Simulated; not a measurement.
# Run report: BF3, single-point calculation

- system: BF3 (molecule in a box, 8 atoms in the cell)
- method: DFT PBE+D3(BJ), scalar-relativistic, plane waves, PAW, no spin polarisation

The structure derives from an entry of the Crystallography Open Database. It belongs to a series of runs on one base structure; here: the molecular layer at its places in the relaxed adsorbed structure. Figures and captions count atoms from 1; the log counts them from 0 in places.

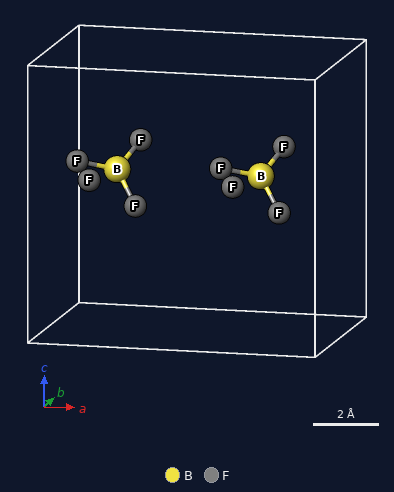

The structure as given in the input (ball-and-stick view of the cell of the calculation, with the vacuum cut short, seen slightly off an axis; bonded neighbours outside the cell are drawn too). An atom can appear more than once, as a periodic image.

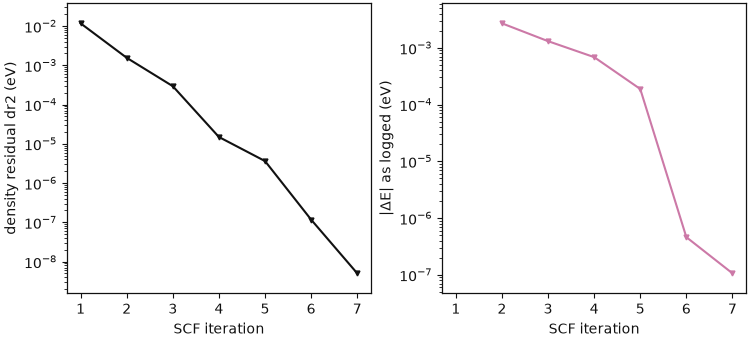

Convergence of the self-consistent field: density residual dr2 and size of the energy change against the SCF iteration. The residual falls at every step.

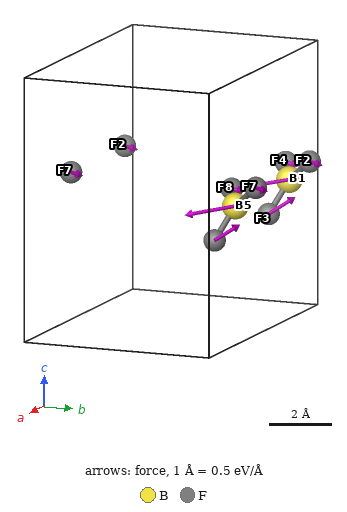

Forces on the atoms as pink arrows (ball-and-stick view of the cell of the calculation, with the vacuum cut short, seen slightly off an axis; bonded neighbours outside the cell are drawn too; atoms are numbered from 1 in the order of the input). The largest act on B1 (0.90 eV/Å); B5 (0.87 eV/Å); F3 (0.54 eV/Å); F6 (0.51 eV/Å). The geometry is not a stationary point of this energy.

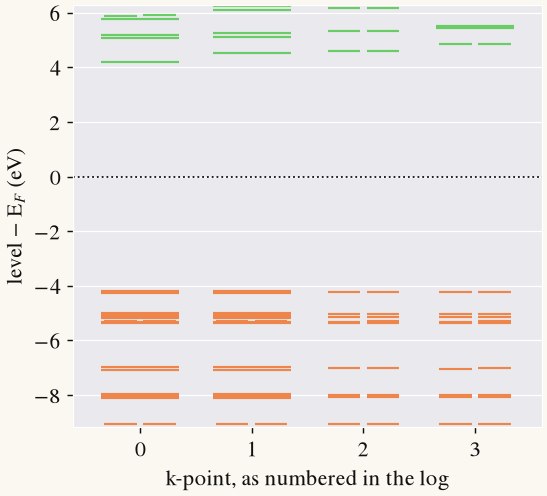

Kohn–Sham levels near the Fermi level (dotted) at the few k-points that the log prints; levels within 0.02 eV of each other stand side by side. Among these points the highest filled and lowest empty levels are 8.37 eV apart, which is the gap on the mesh.

The input that produced these results follows, with the program's output.

Input file:
```yaml
crystal:
  lattice:
    - [9.2586444635, 0.0, 0.0]
    - [0.0, 6.5468502847, 0.0]
    - [0.0, 0.0, 22.6293222317]
  atoms:
    - { symbol: B, position: [0.1452604932, -0.0674205039, 0.6632668306] }
    - { symbol: F, position: [0.2011008095, 0.0753197766, 0.6976391433] }
    - { symbol: F, position: [0.2203707878, -0.1353063572, 0.6167995355] }
    - { symbol: F, position: [0.0223816743, -0.1588356509, 0.6774381441] }
    - { symbol: B, position: [0.6444757737, 0.9335335199, 0.6635438874] }
    - { symbol: F, position: [0.7202809285, 0.8661646867, 0.6172396296] }
    - { symbol: F, position: [0.6995787622, 1.0765528539, 0.6980410285] }
    - { symbol: F, position: [0.5213341278, 0.8421128312, 0.6772331281] }
basis:
  ecutwfc: 420
kpoints:
  mp_grid: { grid: [2, 3, 1] }
hamiltonian:
  xc: pbe
  dispersion: d3bj
scf:
  occupations: { method: gaussian, width: 0.1 }
output:
  forces: true
  eigenvalues: true
  write_density: true
  volumetric_format: npy
efield:
  axis: 3
  dipole_correction: true
  ramp_width: 0.04
```

Command:
```bash
dft run input.yaml --threads 4 --pin off --max-ram 10240MiB --backend cpu --events-out ev --progress --plain --runs-dir out
```

What the program printed:
```
Engine: dft, aarch64-unknown-linux-gnu
Pseudopotentials: kind: paw
Pseudopotential: B, paw, valence charge 3, recommended cutoff 420 eV (normal), B.paw
Pseudopotential: F, paw, valence charge 7, recommended cutoff 420 eV (normal), F.paw
Functional definition: PBE
  parameter kappa = 0.804
  parameter beta = 0.06672455060314922
  exchange = pbe_x(kappa = kappa, mu = beta*pi^2/3)
  correlation = pbe_c(beta = beta)
Crystal: 8 atoms, lattice volume = 1371.675 Å³
Basis set: ecut = 420 eV, 26789 PW (Γ), exchange–correlation on 128×90×320 points (8 copies of the dense FFT grid, shifted against one another)
Bands: 32, of which v1, the nominal top of the filled ones, is band 24 counted from 1 (23 counted from 0)
Symmetry: 1 space group operations
Space group: P1 (ITA 1), of the structure as read, at distance tolerance 1.1e-4 Å
k-points: 4 of 6 (time reversal used)
Non-local potential: B, projectors of the file, l = 0: 2, l = 1: 2, l = 2: 1
Non-local potential: F, projectors of the file, l = 0: 2, l = 1: 2, l = 2: 1
PAW form: soft (Blöchl's): semilocal exchange-correlation on the pseudo side does not see the compensation charge
PAW one-centre angular grid: B, 110 points (default); XC on 64 Gauss nodes
PAW one-centre angular grid: F, 110 points (default); XC on 64 Gauss nodes
Initial density: superposition of atomic densities (neutral atoms: chi_scale 0, normalization atom), corrected by the library's trained network
Initial wavefunctions: pseudopotential atomic-orbital guess
Functional: x = pbe(κ = 0.804, μ = 0.2195149727645171), c = pbe(β = 0.06672455060314922)
SCF iter   1: F=—  HF=-5167.798135 eV  |F-HF|=—  |Δ(HF+E_count)|=         —  Δρ=9.32e-4  dr2=1.17e-2  ethr=1.77e-3  p=-0.013 e·Å  D=-1.73e-3 V/Å  ΔV_dip=0.04 eV  dr2_dipole=3.68e-6  V_vac-E_F(+/−)=5.81/5.77 eV  ⟨swp⟩=6.8  Hψ=630  notcnv=0
efield: sawtooth ramp at fractional position 0.1374 (placed from the atoms, in the widest stretch of the axis that holds none; the zero of the levels goes with the place), width 0.0400; the density the first Hamiltonian is built on has a dipole p = -0.013 e·Å; the dipole correction subtracts the counter field D = -1.73e-3 V/Å, which shifts the + side's vacuum level by +0.04 eV against the − side's; the planar-averaged density in the ramp window peaks in size at 8.7e-7 e/Å³
preconditioner: auto → Resta (q_TF=auto, 1.560 Å⁻¹)  ε∞=1.2  [insulator: Δε(μ)=8.431 eV  Ē_g=12.088 eV  σ=0.100 eV  W_gap=1.00  n_scr=88 (ndim 8)  ℏωp=6.0 eV  f_vac=0.889  D(μ)=0.00/eV (n_scr^D=0)  ε∞_Penn≈1.2  vacuum switching on, ρ_ref=1.1e-2 e/Å³]
SCF iter   2: F=—  HF=-5167.800839 eV  |F-HF|=—  |Δ(HF+E_count)|=   2.70e-3  Δρ=4.97e-4  dr2=1.55e-3  ethr=2.43e-5  p=-0.009 e·Å  D=-1.22e-3 V/Å  ΔV_dip=0.03 eV  dr2_dipole=3.22e-7  V_vac-E_F(+/−)=5.83/5.80 eV  ⟨swp⟩=2.0  Hψ=253  notcnv=0  defer=4
SCF iter   3: F=—  HF=-5167.802149 eV  |F-HF|=—  |Δ(HF+E_count)|=   1.31e-3  Δρ=2.09e-4  dr2=2.93e-4  ethr=3.22e-6  p=-0.008 e·Å  D=-1.06e-3 V/Å  ΔV_dip=0.02 eV  dr2_dipole=2.73e-7  V_vac-E_F(+/−)=5.86/5.83 eV  ⟨swp⟩=2.0  Hψ=204  notcnv=0  defer=4
SCF iter   4: F=—  HF=-5167.802834 eV  |F-HF|=—  |Δ(HF+E_count)|=   6.85e-4  Δρ=5.01e-5  dr2=1.49e-5  ethr=6.11e-7  p=-0.007 e·Å  D=-8.72e-4 V/Å  ΔV_dip=0.02 eV  dr2_dipole=4.82e-10  V_vac-E_F(+/−)=5.87/5.85 eV  ⟨swp⟩=2.0  Hψ=197  notcnv=0  defer=4
SCF iter   5: F=—  HF=-5167.803022 eV  |F-HF|=—  |Δ(HF+E_count)|=   1.88e-4  Δρ=2.17e-5  dr2=3.63e-6  ethr=3.10e-8  p=-0.006 e·Å  D=-8.50e-4 V/Å  ΔV_dip=0.02 eV  dr2_dipole=2.80e-9  V_vac-E_F(+/−)=5.87/5.85 eV  ⟨swp⟩=2.0  Hψ=216  notcnv=0  defer=7
SCF iter   6: F=—  HF=-5167.803021 eV  |F-HF|=—  |Δ(HF+E_count)|=   4.60e-7  Δρ=4.99e-6  dr2=1.17e-7  ethr=7.56e-9  p=-0.006 e·Å  D=-8.39e-4 V/Å  ΔV_dip=0.02 eV  dr2_dipole=3.86e-10  V_vac-E_F(+/−)=5.87/5.85 eV  ⟨swp⟩=2.0  Hψ=213  notcnv=0  defer=11
SCF iter   7: F=-5167.803021 eV  HF=-5167.803021 eV  |F-HF|=3.19e-8  |Δ(HF+E_count)|=   1.06e-7  Δρ=8.18e-7  dr2=5.02e-9  ethr=2.08e-10  p=-0.006 e·Å  D=-8.46e-4 V/Å  ΔV_dip=0.02 eV  dr2_dipole=8.88e-16  V_vac-E_F(+/−)=5.87/5.85 eV  ⟨swp⟩=15.8  Hψ=712  notcnv=0
SCF 1 converged in 7 iterations: F = -5167.803021 eV  dr2 = 5.02e-9
  greatest PAW one-centre occupation: 0.932 electrons in one spin orbital (limit 2), on the F atom at site 1 (counted from 0), in its partial waves of l = 0
SCF converged after 7 iterations
Free energy (F): -5167.803021 eV
Harris-Foulkes:  -5167.803021 eV  (|F-HF|=3.19e-8)
Internal energy: -5167.803021 eV  (E = F + TS)
E sigma→0 (E₀):  -5167.803021 eV
Fermi energy:    -5.294086 eV
Dipole field:    D = -0.000846 V/Å  (p = -0.006410 e·Å, saw-weighted, corrected)
Work function:   Φ+ = 5.8715 eV   Φ− = 5.8524 eV
Levels:          The Fermi level and band energies are counted from a zero that moves with the ramp; work functions are not
--- Per-component energies (eV) ---
  E_band       = -787.923649
  E_kinetic    = 1331.443319
  E_local      = -16658.481666  (includes V_loc(G=0)·N_el)
  E_nonlocal   = 462.954086
  E_hartree    = 7580.505392
  E_xc         = -536.911816
  E_vxc        = -681.608148  (∫ρ·V_xc dr)
  E_paw        = -1361.507702  (= ΣΔE_a)
  E_vpaw       = -403.259957  (= ΣTr[D̂ρ^β])
  E_aug_tail   = 0.012510  (compensation charges beyond the density's cutoff)
  E_efield     = 0.000003  (sawtooth field / dipole correction)
  E_vefield    = 0.006032  (∫n·V_field dr)
  E_ewald      = 4014.284516
  E_disp       = -0.101664  (pairwise vdW)
  E_smearing   = -0.000000  (= −TS)
  E_closure    = -0.000000  (closes the sum)
  Σ components = -5167.803021   (vs F -5167.803021, Δ=0.00e0)
--- Forces (eV/Å), atoms counted from 1 ---
  atom   1  B      0.53132330    -0.72405670    -0.10217768
  atom   2  F     -0.14558076     0.17095816    -0.08227868
  atom   3  F     -0.35334551     0.33187234     0.24440677
  atom   4  F     -0.03385361     0.22168271    -0.06029297
  atom   5  B      0.52633636    -0.67923707    -0.10665144
  atom   6  F     -0.33194145     0.31516786     0.22756724
  atom   7  F     -0.14948122     0.15297450    -0.07928988
  atom   8  F     -0.04345417     0.21063571    -0.04126640
  max |Σ_I F_I| component: 1.70e-5 eV/Å
--- Band table (eV) ---
  k-point 0: bands = ["-31.3664", "-31.3430", "-30.4731", "-30.4615", "-30.2983", "-30.2823", "-14.3516", "-14.3378", "-13.4050", "-13.3507", "-13.3088", "-13.2723", "-12.3798", "-12.2731", "-10.6578", "-10.6289", "-10.5977", "-10.5903", "-10.4616", "-10.4265", "-10.3650", "-10.3070", "-9.5421", "-9.4802", "-1.1096", "-0.2304", "-0.0923", "0.4760", "0.6005", "0.6163", "1.2949", "1.3308"]
  k-point 1: bands = ["-31.3664", "-31.3429", "-30.4731", "-30.4615", "-30.2983", "-30.2823", "-14.3512", "-14.3379", "-13.4054", "-13.3504", "-13.3092", "-13.2720", "-12.3821", "-12.2759", "-10.6576", "-10.6281", "-10.5972", "-10.5914", "-10.4582", "-10.4270", "-10.3645", "-10.3074", "-9.5420", "-9.4797", "-0.7704", "-0.1950", "-0.0358", "0.7980", "0.9522", "0.9784", "1.0624", "1.6695"]
  k-point 2: bands = ["-31.3563", "-31.3533", "-30.4684", "-30.4654", "-30.2926", "-30.2884", "-14.3460", "-14.3442", "-13.3782", "-13.3746", "-13.2957", "-13.2934", "-12.3227", "-12.3190", "-10.6533", "-10.6508", "-10.6021", "-10.5992", "-10.4461", "-10.4449", "-10.3241", "-10.3219", "-9.5116", "-9.5096", "-0.6908", "-0.6801", "0.0204", "0.0279", "0.8675", "0.8684", "1.0522", "1.0526"]
  k-point 3: bands = ["-31.3563", "-31.3533", "-30.4685", "-30.4655", "-30.2926", "-30.2884", "-14.3459", "-14.3441", "-13.3783", "-13.3746", "-13.2957", "-13.2934", "-12.3251", "-12.3214", "-10.6530", "-10.6505", "-10.6028", "-10.5999", "-10.4436", "-10.4424", "-10.3243", "-10.3221", "-9.5113", "-9.5093", "-0.4465", "-0.4295", "0.1299", "0.2147", "1.2105", "1.2238", "1.3154", "1.4275"]
```

Key numbers:

| quantity | value |
| --- | --- |
| outcome | converged |
| electrons treated | 48 |
| free energy | −5167.8030 eV |
| Fermi energy | −5.294 eV |
| gap on the k-point mesh | 8.37 eV |
| largest force (length of the vector) | 0.904 eV/Å |
| hardware | 4 threads of Arm Neoverse V1, 24 GiB of memory available, shared host |
| wall time | 6.4 s (CPU time 20 s) |
| peak memory | 1.2 GiB |
